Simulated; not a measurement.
# ZnS: infrared lines

Wurtzite-2H (ZnS), hexagonal, space group P6₃mc (No. 186), a = 3.795 Å and c = 6.235 Å. The modes were computed with PBE+D3(BJ) by linear response (a plane-wave cutoff of 420 eV and 9 × 9 × 4 k-points), at the computed lattice constants. Each line is drawn with a width of 10 cm⁻¹, chosen for the plot; the lines are those of transverse modes, and the longitudinal ones of polar modes lie higher.

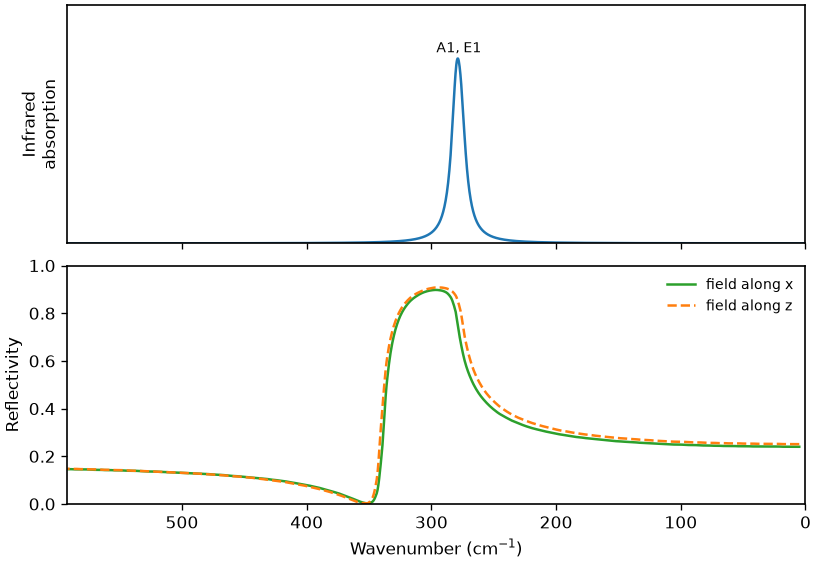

Of the 12 modes at the zone centre three are acoustic. The other 9 lie at six frequencies. In the infrared spectrum the E1 mode at 279.8 cm⁻¹ is the strongest. With the field along x more than 80 % of the light is reflected from about 280 to 325 cm⁻¹: the reststrahlen band. The reflectivity treats each mode as an oscillator whose damping is assumed to be 2 % of its frequency.

| frequency (cm⁻¹) | modes | infrared (strongest = 100) |
| --- | --- | --- |
| 66.8 | 2 | 0 |
| 194.9 | 1 | 0 |
| 276.1 | 1 | 56 |
| 279.8 | 2 | 100 |
| 286.9 | 2 | 0 |
| 338.7 | 1 | 0 |

Cost of the run (DFPT phonons, PBE+D3(BJ), ZnS, 4 atoms, k-mesh 9×9×4, cutoff 420 eV): 61 s of wall time on 4 threads of Arm Neoverse V2, shared host.
